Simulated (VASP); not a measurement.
# ZrO2 with rev-vdW-DF2: from relaxation to properties, part 3 of 7

Wanted: the relaxed cell of ZrO2 and its properties. The start is a cell from a database of measured crystal structures.

VASP 6.6.1, plane waves and PAW; the level of theory is named at each step.

So far, gap on the k-mesh (eV): step 2 (relaxing cell and atoms (rev-vdW-DF2)) 3.63.

## (4) Bands along the symmetry lines (rev-vdW-DF2)

Level of this step: rev-vdW-DF2; plane waves and PAW (Zr_sv, O) (VASP).

The mesh alone shows little of the dispersion and can miss band extrema, so KPOINTS_OPT adds a path through the symmetry points after the self-consistent cycle.

INCAR reads:

```
SYSTEM = ZrO2
PREC = Accurate
ENCUT = 520
EDIFF = 1E-06
NELM = 100
ISMEAR = 0
SIGMA = 0.05
LREAL = .FALSE.
ALGO = Normal
GGA = MK
AGGAC = 0
LUSE_VDW = .TRUE.
PARAM1 = 0.1234
PARAM2 = 0.711357
ZAB_VDW = -1.8867
LASPH = .TRUE.
NBANDS = 76
LORBIT = 11
LWAVE = .FALSE.
LCHARG = .FALSE.
KPAR = 8
```

POSCAR reads:

```
ZrO2
1.0
    5.1476340698      0.0000000000      0.0000288461
    0.0000000000      5.2481547154      0.0000000000
   -0.8545391911      0.0000000000      5.2461993768
Zr O
4 8
Direct
    0.2769356940      0.0419720662      0.2096683446
    0.7230643060      0.5419720662      0.2903316554
    0.7230643060      0.9580279338      0.7903316554
    0.2769356940      0.4580279338      0.7096683446
    0.0732571363      0.3413453752      0.3372350184
    0.9267428637      0.8413453752      0.1627649816
    0.9267428637      0.6586546248      0.6627649816
    0.0732571363      0.1586546248      0.8372350184
    0.4473210472      0.7582589404      0.4801142094
    0.5526789528      0.2582589404      0.0198857906
    0.5526789528      0.2417410596      0.5198857906
    0.4473210472      0.7417410596      0.9801142094
```

KPOINTS reads:

```
Automatic mesh
0
Gamma
5 5 5
0 0 0
```

KPOINTS_OPT reads:

```
Line mode
12
Line-mode
Reciprocal
  0.00000000   0.00000000   0.00000000 GAMMA
  0.00000000   0.00000000   0.50000000 Y

  0.00000000   0.00000000   0.50000000 Y
 -0.43335461   0.00000000   0.57193708 H

 -0.43335461   0.00000000   0.57193708 H
 -0.50000000   0.00000000   0.50000000 C

 -0.50000000   0.00000000   0.50000000 C
 -0.50000000   0.50000000   0.50000000 E

 -0.50000000   0.50000000   0.50000000 E
 -0.56664539   0.50000000   0.42806292 M1

 -0.56664539   0.50000000   0.42806292 M1
 -0.50000000   0.50000000   0.00000000 A

 -0.50000000   0.50000000   0.00000000 A
 -0.50000000   0.00000000   0.00000000 X

 -0.50000000   0.00000000   0.00000000 X
 -0.56664539   0.00000000   0.42806292 H1

 -0.43335461   0.50000000   0.57193708 M
  0.00000000   0.50000000   0.50000000 D

  0.00000000   0.50000000   0.50000000 D
  0.00000000   0.50000000   0.00000000 Z

  0.00000000   0.00000000   0.50000000 Y
  0.00000000   0.50000000   0.50000000 D
```

The projector-augmented-wave data sets are Zr_sv and O (PBE family, release 64).

Command:

```sh
mpirun -np 8 vasp_std
```

What it wrote:

```text
[banner, memory and clock lines left out]
running    8 mpi-ranks, on    1 nodes
 distrk:  each k-point on    1 cores,    8 groups
 distr:  one band on    1 cores,    1 groups

 POSCAR found type information on POSCAR ZrO
 POSCAR found :  2 types and      12 ions
 [... a notice as in an earlier step ...]

 [... a notice as in an earlier step ...]

 [... a notice as in an earlier step ...]

 LDA part: xc-table for (Slater+PW92), standard interpolation
 POSCAR, INCAR and KPOINTS ok, starting setup
 FFT: planning ... GRIDC
 FFT: planning ... GRID_SOFT
 FFT: planning ... GRID
 WAVECAR not read
 entering main loop
       N       E                     dE             d eps       ncg     rms          rms(c)
DAV:   1     0.890615512326E+03    0.89062E+03   -0.51887E+04  5928   0.129E+03
DAV:   2    -0.473920025389E+02   -0.93801E+03   -0.88386E+03  6736   0.384E+02
DAV:   3    -0.115625962053E+03   -0.68234E+02   -0.67603E+02  7684   0.962E+01
DAV:   4    -0.120442400618E+03   -0.48164E+01   -0.47916E+01  8960   0.187E+01
DAV:   5    -0.120611758502E+03   -0.16936E+00   -0.16934E+00  7416   0.305E+00    0.515E+01
DAV:   6    -0.966039461571E+02    0.24008E+02   -0.64877E+01  7032   0.396E+01    0.171E+01
DAV:   7    -0.965018198399E+02    0.10213E+00   -0.62189E+00  7340   0.902E+00    0.153E+01
DAV:   8    -0.965286485829E+02   -0.26829E-01   -0.20942E+00  6344   0.670E+00    0.977E+00
DAV:   9    -0.963533903249E+02    0.17526E+00   -0.58467E-01  6268   0.330E+00    0.110E+00
DAV:  10    -0.963584434918E+02   -0.50532E-02   -0.24445E-02  7592   0.841E-01    0.104E+00
DAV:  11    -0.963569578065E+02    0.14857E-02   -0.39599E-03  6564   0.373E-01    0.168E-01
DAV:  12    -0.963569807221E+02   -0.22916E-04   -0.40408E-04  8244   0.758E-02    0.415E-02
DAV:  13    -0.963569893332E+02   -0.86111E-05   -0.36380E-05  6404   0.345E-02    0.229E-02
DAV:  14    -0.963569874849E+02    0.18483E-05   -0.84887E-06  6596   0.146E-02    0.669E-03
DAV:  15    -0.963569873433E+02    0.14157E-06   -0.13741E-06  4076   0.581E-03
   1 F= -.96356987E+02 E0= -.96356987E+02  d E =-.653352E-17
 Start KPOINTS_OPT (optional k-point list driver)
k-point batch [1-39\132]
       N       E                     dE             ncg
DAV:   1     0.625184273379E+04   -0.64178E+05     5928
DAV:   2    -0.292701690446E+05   -0.35522E+05     6716
DAV:   3    -0.319432911023E+05   -0.26731E+04     7748
DAV:   4    -0.321542879915E+05   -0.21100E+03     9032
DAV:   5    -0.321616708297E+05   -0.73828E+01     7256
DAV:   6    -0.321617344974E+05   -0.63668E-01     8664
DAV:   7    -0.321617360196E+05   -0.15222E-02     7464
DAV:   8    -0.321617360318E+05   -0.12181E-04     6352
DAV:   9    -0.321617360323E+05   -0.54045E-06     4440
[...]
k-point batch [118-132\132]
       N       E                     dE             ncg
DAV:   1     0.604511976058E+05   -0.28225E+05     2280
DAV:   2     0.466889464387E+05   -0.13762E+05     2568
DAV:   3     0.456641632215E+05   -0.10248E+04     3028
DAV:   4     0.455861780715E+05   -0.77985E+02     3464
DAV:   5     0.455837800736E+05   -0.23980E+01     2864
DAV:   6     0.455837578542E+05   -0.22219E-01     3248
DAV:   7     0.455837572888E+05   -0.56542E-03     2992
DAV:   8     0.455837572841E+05   -0.47158E-05     2440
DAV:   9     0.455837572839E+05   -0.17985E-06     1680
```

Wall time 2 min (8 MPI ranks of AMD EPYC 9R45, shared host); peak memory 6.1 GiB; 16 min of CPU time.

From OUTCAR (step 4):

```text
 Found     39 irreducible k-points:

   k-points           NKPTS =     39   k-points in BZ     NKDIM =     39   number of bands    NBANDS=     76

   NELECT =      96.0000    total number of electrons

 E-fermi :   5.9389

 k-point     1 :       0.0000    0.0000    0.0000
  band No.  band energies     occupation
    ...
     44       4.8439      2.00000
     45       5.0089      2.00000
     46       5.2100      2.00000
     47       5.4798      2.00000
     48       5.6598      2.00000
     49       9.5752      0.00000
     50      10.0550      0.00000
     51      10.3068      0.00000
     52      10.5436      0.00000
     53      10.5917      0.00000
    ...

 k-point     3 :       0.4000    0.0000   -0.0000
  band No.  band energies     occupation
    ...
     44       4.8162      2.00000
     45       5.0146      2.00000
     46       5.0571      2.00000
     47       5.2824      2.00000
     48       5.5864      2.00000
     49       9.3125      0.00000
     50      10.1811      0.00000
     51      10.2258      0.00000
     52      10.4163      0.00000
     53      10.8500      0.00000
    ...

Total vdW correction in eV:     14.8981691

  Total        0.0311882      0.0034778      0.0425285      0.0000000      0.0000000     -0.0025167
  in kB        0.3525670      0.0393149      0.4807629      0.0000000      0.0000000     -0.0284499
  external PRESSURE =       0.2908816 kB  Pullay stress =       0.0000000 kB

 POSITION                                       TOTAL-FORCE (eV/Angst)
 -----------------------------------------------------------------------------------
      1.24639      0.22028      1.09997         0.003731      0.000989     -0.000464
      3.47397      2.84435      1.52316        -0.003731      0.000989      0.000464
      3.04670      5.02788      4.14626        -0.003731     -0.000989      0.000464
      0.81912      2.40380      3.72307         0.003731     -0.000989     -0.000464
      0.08892      1.79143      1.76920        -0.002603     -0.002504     -0.004373
      4.63144      4.41551      0.85392         0.002603     -0.002504      0.004373
      4.20417      3.45672      3.47702         0.002603      0.002504      0.004373
     -0.33835      0.83264      4.39230        -0.002603      0.002504     -0.004373
      1.89237      3.97946      2.51879         0.006455      0.001142      0.006492
      2.82800      1.35538      0.10434        -0.006455      0.001142     -0.006492
      2.40073      1.26869      2.72744        -0.006455     -0.001142     -0.006492
      1.46510      3.89277      5.14189         0.006455     -0.001142      0.006492
 -----------------------------------------------------------------------------------
    total drift:                               -0.000000      0.000000      0.000000

  FREE ENERGIE OF THE ION-ELECTRON SYSTEM (eV)
  ---------------------------------------------------
  free  energy   TOTEN  =       -96.3569873433 eV

  energy  without entropy=      -96.3569873433  energy(sigma->0) =      -96.35698734

Total vdW correction in eV:     14.8981403

[... 10 parts as in an earlier step ...]

[... 4 further parts left out ...]
```

Numbers from this step:

```yaml
bands: 76
fermi_energy: 5.939 eV
pressure: 0.02909 GPa
least_gap_on_mesh_and_path: 3.597 eV
least_direct_gap_on_mesh_and_path: 3.652 eV
conduction_bottom_at_k: -0.5, 0, 0
least_direct_gap_at_k: -0.5242, 0, 0.1557
```

The electronic bands at the labelled points (eV, zero at the valence-band top; v1 is the highest filled band, c1 the lowest empty one):

```csv
point,v4,v3,v2,v1,c1,c2,c3,c4
Γ,-0.65,-0.45,-0.18,0.00,3.92,4.40,4.65,4.88
Y,-0.76,-0.76,-0.42,-0.42,4.18,4.18,4.51,4.51
H,-0.96,-0.64,-0.55,-0.27,3.75,3.94,4.75,4.86
C,-0.88,-0.88,-0.40,-0.40,3.83,3.83,4.81,4.81
E,-1.04,-1.04,-0.66,-0.66,4.14,4.14,4.63,4.63
M1,-1.00,-1.00,-0.65,-0.65,4.15,4.15,4.66,4.66
A,-0.89,-0.89,-0.57,-0.57,4.28,4.28,4.60,4.60
X,-0.65,-0.59,-0.36,-0.08,3.60,4.52,4.69,4.78
H1,-0.96,-0.64,-0.55,-0.27,3.75,3.94,4.75,4.86
jump to M,-1.00,-1.00,-0.65,-0.65,4.15,4.15,4.66,4.66
D,-0.85,-0.85,-0.59,-0.59,4.31,4.31,4.48,4.48
Z,-0.81,-0.81,-0.42,-0.42,4.47,4.47,4.85,4.85
jump to Y,-0.76,-0.76,-0.42,-0.42,4.18,4.18,4.51,4.51
D,-0.85,-0.85,-0.59,-0.59,4.31,4.31,4.48,4.48
```

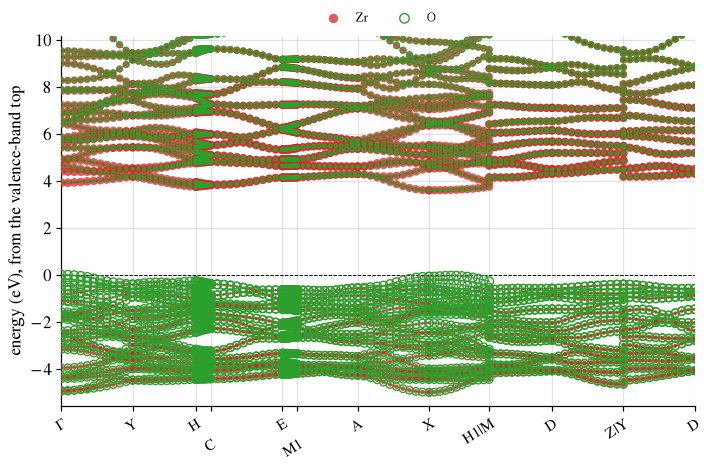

Electronic bands along the path; dots are coloured as in the legend, and their area grows with the weight.

The path lowers the gap by 0.03 eV against the mesh alone, so a band edge lies off the mesh.

The path shows an indirect gap of 3.60 eV (valence top at Γ, conduction bottom at X). The least direct gap is 3.65 eV.

## (5) Total and projected DOS (rev-vdW-DF2)

Here the states are counted by energy and projected on the atoms. The mesh is finer than in the run before.

INCAR: that of step 4 with these lines changed.

```diff
@@ -5,3 +5,3 @@
 NELM = 100
-ISMEAR = 0
+ISMEAR = -5
 SIGMA = 0.05
@@ -21 +21,2 @@
 KPAR = 8
+NEDOS = 2001
```

POSCAR is that of step 4.

KPOINTS reads:

```
Automatic mesh
0
Gamma
8 8 8
0 0 0
```

Command:

```sh
mpirun -np 8 vasp_std
```

What it wrote:

```text
[... set-up lines as in an earlier step ...]
 entering main loop
       N       E                     dE             d eps       ncg     rms          rms(c)
DAV:   1     0.892289412907E+03    0.89229E+03   -0.51911E+04 25848   0.129E+03
DAV:   2    -0.472829046010E+02   -0.93957E+03   -0.88597E+03 29348   0.385E+02
DAV:   3    -0.115481921833E+03   -0.68199E+02   -0.67565E+02 33204   0.961E+01
DAV:   4    -0.120438256000E+03   -0.49563E+01   -0.49310E+01 39128   0.189E+01
DAV:   5    -0.120611644047E+03   -0.17339E+00   -0.17337E+00 32580   0.306E+00    0.515E+01
DAV:   6    -0.966046586437E+02    0.24007E+02   -0.64868E+01 30588   0.396E+01    0.171E+01
DAV:   7    -0.965025287484E+02    0.10213E+00   -0.62173E+00 31680   0.902E+00    0.154E+01
DAV:   8    -0.965305504700E+02   -0.28022E-01   -0.21061E+00 27696   0.672E+00    0.980E+00
DAV:   9    -0.963533644083E+02    0.17719E+00   -0.58738E-01 27288   0.330E+00    0.109E+00
DAV:  10    -0.963582915554E+02   -0.49271E-02   -0.23641E-02 32856   0.828E-01    0.102E+00
DAV:  11    -0.963569051878E+02    0.13864E-02   -0.37869E-03 28608   0.362E-01    0.166E-01
DAV:  12    -0.963569267638E+02   -0.21576E-04   -0.39502E-04 35540   0.756E-02    0.387E-02
DAV:  13    -0.963569350724E+02   -0.83087E-05   -0.36260E-05 27712   0.344E-02    0.221E-02
DAV:  14    -0.963569333652E+02    0.17072E-05   -0.79445E-06 28832   0.142E-02    0.621E-03
DAV:  15    -0.963569332490E+02    0.11617E-06   -0.12512E-06 16648   0.558E-03
   1 F= -.96356933E+02 E0= -.96356933E+02  d E =0.000000E+00
```

The job ended after 2.5 min (8 MPI ranks; peak memory 12 GiB).

From OUTCAR (step 5):

```text
   k-points           NKPTS =    170   k-points in BZ     NKDIM =    170   number of bands    NBANDS=     76

   NELECT =      96.0000    total number of electrons

 E-fermi :   5.6683

 k-point     1 :       0.0000    0.0000    0.0000
  band No.  band energies     occupation
    ...
     44       4.8439      2.00000
     45       5.0089      2.00000
     46       5.2100      2.00000
     47       5.4798      2.00000
     48       5.6598      2.00000
     49       9.5752      0.00000
     50      10.0550      0.00000
     51      10.3068      0.00000
     52      10.5435      0.00000
     53      10.5917      0.00000
    ...

Total vdW correction in eV:     14.8981702

  Total        0.0313092      0.0033460      0.0426053      0.0000000      0.0000000     -0.0023293
  in kB        0.3539350      0.0378254      0.4816319      0.0000000      0.0000000     -0.0263310
  external PRESSURE =       0.2911307 kB  Pullay stress =       0.0000000 kB

 POSITION                                       TOTAL-FORCE (eV/Angst)
 -----------------------------------------------------------------------------------
      1.24639      0.22028      1.09997         0.003729      0.000988     -0.000472
      3.47397      2.84435      1.52316        -0.003729      0.000988      0.000472
      3.04670      5.02788      4.14626        -0.003729     -0.000988      0.000472
      0.81912      2.40380      3.72307         0.003729     -0.000988     -0.000472
      0.08892      1.79143      1.76920        -0.002603     -0.002506     -0.004377
      4.63144      4.41551      0.85392         0.002603     -0.002506      0.004377
      4.20417      3.45672      3.47702         0.002603      0.002506      0.004377
     -0.33835      0.83264      4.39230        -0.002603      0.002506     -0.004377
      1.89237      3.97946      2.51879         0.006450      0.001140      0.006502
      2.82800      1.35538      0.10434        -0.006450      0.001140     -0.006502
      2.40073      1.26869      2.72744        -0.006450     -0.001140     -0.006502
      1.46510      3.89277      5.14189         0.006450     -0.001140      0.006502
 -----------------------------------------------------------------------------------
    total drift:                               -0.000000      0.000000      0.000000

  FREE ENERGIE OF THE ION-ELECTRON SYSTEM (eV)
  ---------------------------------------------------
  free  energy   TOTEN  =       -96.3569332490 eV

  energy  without entropy=      -96.3569332490  energy(sigma->0) =      -96.35693325

Total vdW correction in eV:     14.8981421

[... 8 parts as in an earlier step ...]

[... 8 further parts left out ...]
```

This step gave:

```yaml
irreducible_k_points: 170
free_energy_toten: -96.3569 eV
fermi_energy: 5.668 eV
pressure: 0.02911 GPa
conduction_bottom_at_k: 0.5, 0, 0
least_direct_gap_at_k: 0.5, 0, 0.125
gap_on_the_k_mesh: 3.597 eV
least_direct_gap_on_the_k_mesh: 3.659 eV
```

The density of states has structure finer than the step of the table below, so its rows give means over 1 eV, whole bins alone (the curve runs from -12.0 to 5.29 eV). Peaks (eV: height): total -4.0: 14.1, -3.8: 13.7, -1.2: 13.9, -0.7: 13.9; O p -4.0: 6.81, -3.8: 6.77, -1.4: 8.77, -0.7: 9.63; Zr d -4.0: 2.40, 4.3: 5.72, 4.8: 7.78, 5.2: 7.21; Zr p -3.8: 0.257, -3.3: 0.259, -1.4: 0.281, -0.9: 0.272; Zr s -4.4: 0.291, -3.8: 0.217, -3.3: 0.198, -3.1: 0.189.

States under -12.0 eV and over 5.3 eV are left out. The density of states by energy, zero at the valence-band top; means over each step; values in states/eV/cell:

```csv
energy (eV),total,O p,Zr d,Zr p,Zr s,O s
-6,0,0,0,0,0,0
-5,1.79,0.826,0.252,0.0165,0.0777,0.00427
-4,11.1,5.39,1.84,0.180,0.210,0.0329
-3,8.98,4.88,1.12,0.191,0.163,0.0539
-2,10.8,6.55,1.08,0.192,0.122,0.0521
-1,12.9,8.72,0.709,0.240,0.0559,0.0253
0,2.32,1.66,0.0544,0.0219,0.00426,0.00326
1,0,0,0,0,0,0
2,0,0,0,0,0,0
3,0,0,0,0,0,0
4,4.28,0.404,2.82,0.0189,0.0218,0.0147
```

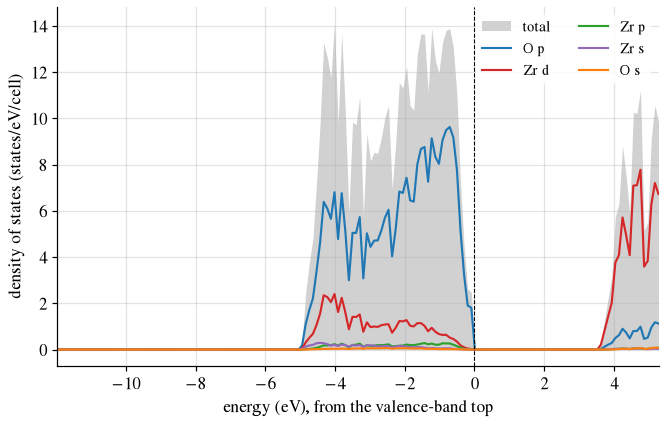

Density of states, plotted against energy.

The gap on this mesh is 3.60 eV. In the top eV of the valence band the largest shares in the PAW spheres are O p 70 %; in the lowest eV of the conduction band, Zr d 66 % and O p 9 %. The rest lies in smaller channels or between the spheres.

[end of part 3 of 7]

[Lines on the potential files, build, host, timing and source positions are cut from VASP's logs without a mark.]

[Logs are printed without paths, hosts, clocks, repeated set-up lines and the standing remarks that a program may print on its own settings, such as how far it seeks lower states.]

[Hosts, paths, dates, database ids (printed as entryN), source tags and the programs' standing remarks are cut or masked in the printed files.]

[A measured line is paired with the nearest computed mode of its activity, which favours agreement.]

[In band tables of VASP the shares of atoms and orbitals are scaled to a sum of 1 inside the atoms' spheres.]
